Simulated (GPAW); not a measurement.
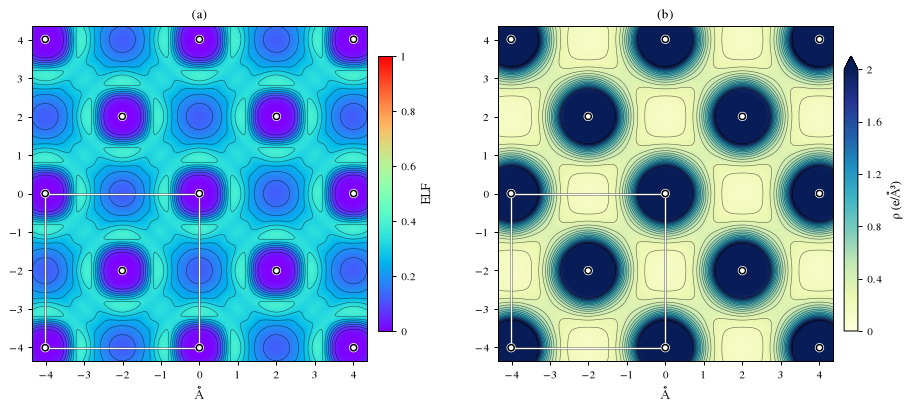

Ir. (a) ELF; (b) valence pseudo-density on the (010) plane of the conventional cell. Circles mark the nuclei in the plane (Ir).

Space group Fm-3m; computed pressure about −45 GPa in this cell.

The calculation used GPAW Kohn-Sham DFT of a periodic cell, LDA, DFT+U, GPAW PAW data sets (gpaw-data 1.2.1) (GPAW).

The density is the valence pseudo-density of a PAW calculation; it isn't the true density close to the nuclei.

```
CELL_PARAMETERS angstrom
4.01391 0.00000 0.00000
0.00000 4.01391 0.00000
0.00000 0.00000 4.01391
ATOMIC_POSITIONS crystal
Ir 0.00000 0.00000 0.00000
Ir 0.00000 0.50000 0.50000
Ir 0.50000 0.00000 0.50000
Ir 0.50000 0.50000 0.00000
```

**Interpret the plot.**

The section cuts through Ir sites.
Ir–Ir (2.84 Å): ρ is about 0.36 e/Å³ halfway; the ELF is about 0.35 at the midpoint.
Between the atoms the lowest density in this plane is 0.13 e/Å³.

Cost: the GPAW run behind this (4 atoms in its input) took 52 s of wall time on one thread of Arm Neoverse V2. The host was shared with other jobs.
